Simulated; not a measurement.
# Cost against accuracy in the optics of CuRhS2 (model structure)

How far do the settings move the optical read-outs of CuRhS2 (model structure)? The cell was made here by substitution or stacking, whether or not such a phase is known. It was built so: All O replaced by S in the R-3m structure of CuRhO2.

Method: DFT, PBE, plane-wave PAW, default files, scalar-relativistic, independent-particle optical response without local fields.

### 1. Set-up

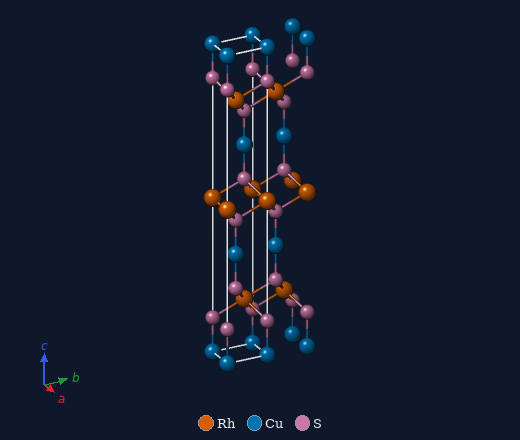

Start, viewed slightly off an axis; rhodium orange, copper blue, sulfur pink. 1×2×1 cells are drawn. This picture shows the conventional cell, with its axes. Some periodic images of atoms are drawn too.

Coordinates:

```cif
data_structure
_symmetry_space_group_name_H-M 'R-3m:H'
_symmetry_Int_Tables_number 166
_cell_length_a 3.6067
_cell_length_b 3.6067
_cell_length_c 20.1329
_cell_angle_alpha 90.000
_cell_angle_beta 90.000
_cell_angle_gamma 120.000
_cell_volume 226.81
loop_
_atom_site_label
_atom_site_type_symbol
_atom_site_symmetry_multiplicity
_atom_site_Wyckoff_symbol
_atom_site_fract_x
_atom_site_fract_y
_atom_site_fract_z
_atom_site_occupancy
Rh1 Rh 3 b 0.33333 0.66667 0.16667 1
Cu1 Cu 3 a 0.00000 0.00000 0.00000 1
S1 S 6 c 0.66667 0.33333 0.22233 1
```

### 2. Relaxation

Spectra hang on bond lengths, so the cell is first brought to its minimum.

This step: DFT, PBE, plane-wave PAW, default files, scalar-relativistic, relaxation.

File input.yaml:

```yaml
crystal:
  lattice:
    - [1.8033436, 1.04116091, 6.71097947]
    - [-1.8033436, 1.04116091, 6.71097947]
    - [0.0, -2.08232182, 6.71097947]
  atoms:
    - { symbol: Rh, position: [0.5, 0.5, 0.5] }
    - { symbol: Cu, position: [0.0, 0.0, 0.0] }
    - { symbol: S, position: [0.889, 0.889, 0.889] }
    - { symbol: S, position: [0.111, 0.111, 0.111] }
kpoints:
  mp_grid: { grid: [7, 7, 7] }
scf:
  occupations: { method: fermi_dirac, width: 0.05 }
hamiltonian:
  xc: pbe
  pseudopotentials: { kind: paw }
output:
  forces: true
  stress: true
relax:
  f_tol: 0.02
  max_steps: 50
  cell: {}
```

Started as:

```bash
$ dft run input.yaml --threads 2 --pin off --max-ram 5120MiB --backend cpu --events-out ev --progress --plain --runs-dir out
```

Numbers of over 12 decimals in the logs are rounded to 6 here.

The log of the run:

```text
[...]
cell:  # Å, volume = 74.0967 Å³
    - [1.793032, 1.035208, 6.653224]
    - [-1.793032, 1.035208, 6.653224]
    - [0, -2.070415, 6.653224]
  atoms:
    - { symbol: Rh, position: [0.500000, 0.500000, 0.500000] }
    - { symbol: Cu, position: [-1.130895309891086e-19, -1.1308953098911344e-19, -1.1308953098911118e-19] }
    - { symbol: S, position: [0.892308, 0.892308, 0.892308] }
    - { symbol: S, position: [0.107692, 0.107692, 0.107692] }
[key lines of the parts left out:]
SCF converged after 8 iterations
Free energy (F): -14833.615241 eV
Fermi energy:    9.616323 eV
P = ⅓ Tr σ = 0.0187 GPa (0.187 kbar)
```

It took 12 s on 2 threads of Arm Neoverse V2, shared host; peak memory 0.41 GiB.

Relaxation path:

| step | energy less that of the first step (eV) | largest force component (eV/Å) | pressure (GPa) | volume (Å³) |
| --- | --- | --- | --- | --- |
| 1 | 0.0000 | 1.1539 | -0.70 | 75.60 |
| 2 | -0.0678 | 0.2735 | -1.16 | 74.60 |
| 3 | -0.0859 | 0.0087 | 0.04 | 73.97 |
| 4 | -0.0862 | 0.0008 | 0.02 | 74.10 |
| 5* | -0.0857 | 0.0006 | 0.02 | 74.10 |

Relaxation steps marked * repeat the geometry before them on a plane-wave basis chosen anew for their cell, so energy and pressure can jump there.

The run keeps the 12 symmetry operations that it works with, so distortions that break them were not tested.

| conventional cell, symmetrised | before | after | change |
| --- | --- | --- | --- |
| a (Å) | 3.607 | 3.586 | -0.6 % |
| b (Å) | 3.607 | 3.586 | -0.6 % |
| c (Å) | 20.133 | 19.960 | -0.9 % |
| volume (Å³/atom) | 18.90 | 18.52 | -2.0 % |

The atoms that moved most (Å, as changes of fractional coordinates times the final cell):

| atom | dx | dy | dz | length |
| --- | --- | --- | --- | --- |
| S3 | 0.000 | 0.000 | 0.066 | 0.066 |
| S4 | 0.000 | 0.000 | -0.066 | 0.066 |

The relaxed structure:

```xyz
4
Lattice="1.7930 1.0352 6.6532 -1.7930 1.0352 6.6532 0.0000 -2.0704 6.6532" Properties=species:S:1:pos:R:3 pbc="T T T"
Rh    0.0000    0.0000    9.9798
Cu    0.0000    0.0000    0.0000
S     0.0000    0.0000   17.8102
S     0.0000    0.0000    2.1495
```

The relaxation ends with a largest force component of 6.0e-4 eV/Å and a pressure of 0.02 GPa.

### 3. Spectrum

The spectrum is a sum over vertical transitions between filled and empty bands at the fixed density, so many empty bands are needed.

This step: DFT, PBE, plane-wave PAW, default files, scalar-relativistic, independent-particle optical response without local fields.

File input.yaml:

```yaml
crystal:
  lattice:
    - [1.793032058, 1.0352075413, 6.6532239887]
    - [-1.793032058, 1.0352075413, 6.6532239887]
    - [0.0, -2.0704150827, 6.6532239887]
  atoms:
    - { symbol: Rh, position: [0.5, 0.5, 0.5] }
    - { symbol: Cu, position: [0.0, 0.0, 0.0] }
    - { symbol: S, position: [0.892307537, 0.892307537, 0.892307537] }
    - { symbol: S, position: [0.107692463, 0.107692463, 0.107692463] }
kpoints:
  mp_grid: { grid: [7, 7, 7] }
scf:
  occupations: { method: fixed }
hamiltonian:
  xc: pbe
  pseudopotentials: { kind: paw }
output:
  optics:
    e_range: [0, 20]
    de: 0.05
    sigma: 0.15
    nscf_kmesh: { grid: [10, 10, 10] }
    bands: auto
```

The log of the run:

```text
[...]
Crystal: 4 atoms, lattice volume = 74.097 Å³
Basis set: ecut = 420 eV, 1433 PW (Γ), FFT grids on a1−a3, a2−a3, a3
Bands: 29, of which v1, the nominal top of the filled ones, is band 24 counted from 1 (23 counted from 0)
[...]
k-points: 44 of 343
[...]
SCF 1 converged in 13 iterations: F = -14833.615226 eV  dr2 = 1.04e-12
[...]
SCF converged after 13 iterations
Free energy (F): -14833.615226 eV
[...]
Fermi energy:    9.235088 eV
[...]
(head of the table of spectra)
# eps_inf(xx yy zz) = 14.605384 14.605384 15.197846
# eps_inf_bands = all
# eps_inf_summed_bands(xx yy zz) = 14.583605 14.583605 15.177010
# eps_inf_completed(xx yy zz) = 14.605384 14.605384 15.197846
# k_sum = mesh_cells
# eps2_relative_error = 0.0014
# eps_inf_relative_error = 0.0037
# f_sum_n_eff(xx yy zz) = 31.173884 31.173884 31.430971 of n_electrons = 48.000000
# f_sum_n_eff_momentum_only(xx yy zz) = 25.933109 25.933109 26.013049
# n_bands = 111
# n_bands_set_by = photon_energy
# valid_up_to_ev = 54.188238
# evaluated_top_ev = 170.000000
# all_electron_strengths = true
# band_completion = completed
# lanczos_steps = 5
# wanted_up_to_ev = 38.907105
# change_inside_cells = 0.0001 (estimated)
```

Elapsed: 3.2 min, on 2 threads; peak memory 2.4 GiB.

Read-outs, printed or worked out from the files:

- electronic dielectric constant ε∞, mean over x, y and z (by symmetry where fewer were run): 14.80
- absorption onset, first axis (α over 10⁴ cm⁻¹, or the direct gap if that lies higher): 1.040 eV
- main peak of Im epsilon, first axis: 2.363 eV
- photocurrent from vertical transitions in a film 500 nm thick on a perfect mirror (two passes), AM1.5G, no front reflection, all carriers collected: 45.59 mA/cm²
- least direct gap on the mesh: 1.040 eV
- bands summed: 111
- spectra valid up to: 54.1882 eV
- program's estimate of the k-sum error in Im epsilon: 0.14 %
- electrons in the f-sum: 31.17

The Im ε has structure finer than the step of the table below, so its rows give means over 2 eV, whole bins alone (the curve runs from 0 to 20 eV). Peaks (eV: height): E ∥ x or y 2.4: 20.1; E ∥ z 1.6: 15.1, 2.4: 11.2, 3.4: 11.9, 5.1: 8.61.

Table of Im ε by photon energy; means over each step:

| photon energy (eV) | E ∥ x or y | E ∥ z |
| --- | --- | --- |
| 2 | 12.4 | 10.6 |
| 4 | 9.67 | 8.68 |
| 6 | 3.84 | 6.84 |
| 8 | 4.00 | 5.10 |
| 10 | 3.13 | 3.95 |
| 12 | 3.60 | 2.26 |
| 14 | 2.14 | 1.86 |
| 16 | 1.14 | 1.17 |
| 18 | 0.672 | 0.785 |

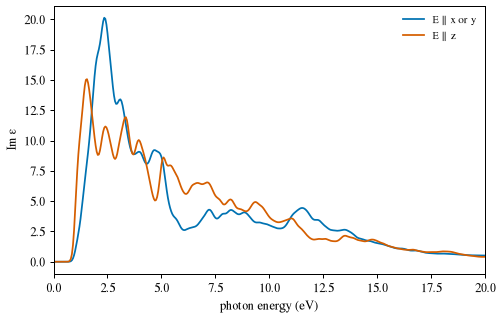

Im ε, plotted against photon energy.

### 4. All-electron LAPW

An all-electron basis checks the pseudopotential approximation; it sums at mesh points, without interpolation.

This step: DFT, PBE, all-electron LAPW, scalar-relativistic, independent-particle optical response without local fields.

Edit input.yaml of step 3 so:

```diff
@@ -16,3 +16,3 @@
   xc: pbe
-  pseudopotentials: { kind: paw }
+  pseudopotentials: { kind: all_electron, lapw: {} }
 output:
@@ -22,3 +22,3 @@
     sigma: 0.15
-    nscf_kmesh: { grid: [10, 10, 10] }
-    bands: auto
+    nscf_kmesh: { grid: [13, 13, 13] }
+    bands: { spectra_wanted_up_to: 20 }
```

The log of the run:

```text
[...]
Crystal: 4 atoms, lattice volume = 74.097 Å³
Basis set: ecut = 410.106368 eV, 1389 PW (Γ), FFT grids on a1−a3, a2−a3, a3, exchange–correlation at level 2
Bands: 50, of which v1, the nominal top of the filled ones, is band 41 counted from 1 (40 counted from 0)
[...]
k-points: 44 of 343
[...]
SCF 1 converged in 17 iterations: F = -196948.364592 eV  dr2 = 4.18e-13
[...]
SCF converged after 17 iterations
Free energy (F): -196948.364592 eV
[...]
Fermi energy:    10.076808 eV
[...]
(head of the table of spectra)
# eps_inf(xx yy zz) = 14.547582 14.547582 15.143951
# eps_inf_bands = summed_not_served
# eps_inf_summed_bands(xx yy zz) = 14.547582 14.547582 15.143951
# eps_inf_relative_error = 0.0048
# f_sum_n_eff(xx yy zz) = 28.252752 28.252752 28.491336 of n_electrons = 82.000000
# n_bands = 87
# n_bands_set_by = photon_energy
# valid_up_to_ev = 34.356096
# evaluated_top_ev = 334.350000
```

Run time: 5.3 min. Hardware: 2 threads; peak memory 1.7 GiB; 10 min of CPU time.

This step gave:

```
electronic dielectric constant ε∞, mean over x, y and z (by symmetry where fewer were run) : 14.75
least direct gap on the mesh                                                               : 1.074 eV
bands summed                                                                               : 87
spectra valid up to                                                                        : 34.36 eV
electrons in the f-sum                                                                     : 28.25
```

The sum runs over mesh points 0.16 Å⁻¹ apart with no interpolation, so peaks are partly noise of the mesh and static values carry its error.

The runs together, line E ∥ x or y. The Im ε, E ∥ x or y by photon energy; read off at these points:

| photon energy (eV) | base run | all-electron LAPW |
| --- | --- | --- |
| 0.0 | 0 | 0 |
| 1.0 | 0.903 | 1.04 |
| 2.0 | 16.8 | 16.6 |
| 2.3 | 19.8 | 19.6 |
| 2.4 | 20.0 | 19.4 |
| 3.0 | 13.2 | 13.2 |
| 4.0 | 9.06 | 9.09 |
| 5.0 | 8.66 | 8.53 |
| 6.0 | 2.64 | 2.53 |
| 7.0 | 3.83 | 3.97 |
| 8.0 | 3.99 | 3.85 |
| 9.0 | 3.90 | 3.73 |
| 10.0 | 3.01 | 2.98 |
| 11.0 | 3.68 | 3.77 |
| 11.5 | 4.44 | 4.24 |
| 12.0 | 3.56 | 3.41 |
| 13.0 | 2.59 | 2.60 |
| 14.0 | 2.10 | 2.09 |
| 15.0 | 1.54 | 1.47 |
| 16.0 | 1.10 | 1.12 |
| 17.0 | 0.851 | 0.858 |
| 18.0 | 0.675 | 0.679 |
| 19.0 | 0.569 | 0.571 |
| 20.0 | 0.514 | 0.513 |

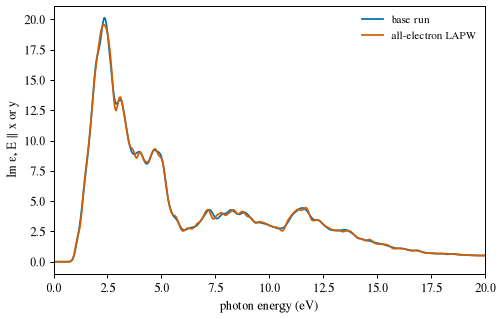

Im ε, E ∥ x or y, plotted against photon energy.

ε∞ goes from 14.8 to 14.7 and the least direct gap goes from 1.04 to 1.07 eV, at 1.7 times the base run's time. This run lacks the estimate for the higher bands; the summed bands alone gave 14.8 in the other. Part of this change is the error of a sum at mesh points without interpolation, not the method.

### 5. Functional revpbe

Against step 3, at the same geometry, the functional changes.

This step: DFT, revPBE, plane-wave PAW, default files, scalar-relativistic, independent-particle optical response without local fields.

Edit input.yaml of step 4 so:

```diff
@@ -15,4 +15,4 @@
 hamiltonian:
-  xc: pbe
-  pseudopotentials: { kind: all_electron, lapw: {} }
+  xc: revpbe
+  pseudopotentials: { kind: paw }
 output:
@@ -22,3 +22,3 @@
     sigma: 0.15
-    nscf_kmesh: { grid: [13, 13, 13] }
-    bands: { spectra_wanted_up_to: 20 }
+    nscf_kmesh: { grid: [10, 10, 10] }
+    bands: auto
```

Total energies of two functionals don't compare.

The log of the run:

```text
[...]
Crystal: 4 atoms, lattice volume = 74.097 Å³
Basis set: ecut = 420 eV, 1433 PW (Γ), FFT grids on a1−a3, a2−a3, a3
Bands: 29, of which v1, the nominal top of the filled ones, is band 24 counted from 1 (23 counted from 0)
[...]
k-points: 44 of 343
[...]
SCF 1 converged in 12 iterations: F = -14847.595027 eV  dr2 = 9.23e-12
[...]
SCF converged after 12 iterations
Free energy (F): -14847.595027 eV
[...]
Fermi energy:    9.323154 eV
[...]
(head of the table of spectra)
# eps_inf(xx yy zz) = 14.331979 14.331979 14.907948
# eps_inf_bands = all
# eps_inf_summed_bands(xx yy zz) = 14.310203 14.310203 14.887104
# eps_inf_completed(xx yy zz) = 14.331979 14.331979 14.907948
# k_sum = mesh_cells
# eps2_relative_error = 0.0013
# eps_inf_relative_error = 0.0037
# f_sum_n_eff(xx yy zz) = 31.179219 31.179219 31.430965 of n_electrons = 48.000000
# f_sum_n_eff_momentum_only(xx yy zz) = 25.890035 25.890035 25.972373
# n_bands = 111
# n_bands_set_by = photon_energy
# valid_up_to_ev = 54.267279
# evaluated_top_ev = 170.100000
# all_electron_strengths = true
# band_completion = completed
# lanczos_steps = 5
# wanted_up_to_ev = 38.907105
# change_inside_cells = 0.0001 (estimated)
```

Run time: 3.6 min. Hardware: 2 threads; peak memory 2.4 GiB; 5.4 min of CPU time.

Read-outs, printed or worked out from the files:

| Quantity | Value |
| --- | --- |
| electronic dielectric constant ε∞, mean over x, y and z (by symmetry where fewer were run) | 14.52 |
| absorption onset, first axis (α over 10⁴ cm⁻¹, or the direct gap if that lies higher) | 1.069 eV |
| main peak of Im epsilon, first axis | 2.380 eV |
| photocurrent from vertical transitions in a film 500 nm thick on a perfect mirror (two passes), AM1.5G, no front reflection, all carriers collected | 44.39 mA/cm² |
| least direct gap on the mesh | 1.069 eV |
| bands summed | 111 |
| spectra valid up to | 54.2673 eV |
| program's estimate of the k-sum error in Im epsilon | 0.13 % |
| electrons in the f-sum | 31.18 |

The runs together, line E ∥ x or y. The Im ε, E ∥ x or y by photon energy; read off at these points:

| photon energy (eV) | base run | functional revpbe |
| --- | --- | --- |
| 0.0 | 0 | 0 |
| 1.0 | 0.903 | 0.691 |
| 2.0 | 16.8 | 16.4 |
| 2.4 | 20.0 | 19.9 |
| 3.0 | 13.2 | 13.1 |
| 4.0 | 9.06 | 8.91 |
| 5.0 | 8.66 | 8.87 |
| 6.0 | 2.64 | 2.59 |
| 7.0 | 3.83 | 3.66 |
| 8.0 | 3.99 | 3.96 |
| 9.0 | 3.90 | 3.94 |
| 10.0 | 3.01 | 3.02 |
| 11.0 | 3.68 | 3.53 |
| 11.5 | 4.44 | 4.45 |
| 12.0 | 3.56 | 3.68 |
| 13.0 | 2.59 | 2.61 |
| 14.0 | 2.10 | 2.16 |
| 15.0 | 1.54 | 1.55 |
| 16.0 | 1.10 | 1.10 |
| 17.0 | 0.851 | 0.870 |
| 18.0 | 0.675 | 0.677 |
| 19.0 | 0.569 | 0.572 |
| 20.0 | 0.514 | 0.506 |

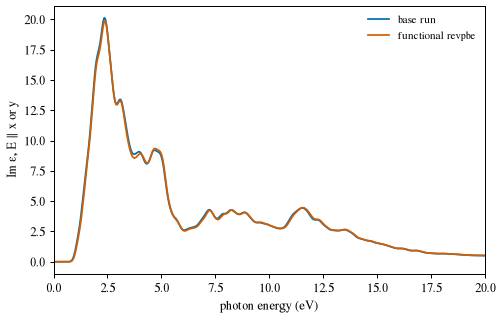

Im ε, E ∥ x or y, plotted against photon energy.

ε∞ goes from 14.8 to 14.5, the least direct gap goes from 1.04 to 1.07 eV, the onset goes from 1.04 to 1.07 eV and the main peak goes from 2.36 to 2.38 eV, at about the same cost.

(Part 1 of 2 ends here.)

[Logs are printed without paths, hosts, clocks, repeated set-up lines and the standing remarks that a program may print on its own settings, such as how far it seeks lower states.]

[Hosts, paths, dates, database ids (printed as entryN), source tags and the programs' standing remarks are cut or masked in the printed files.]
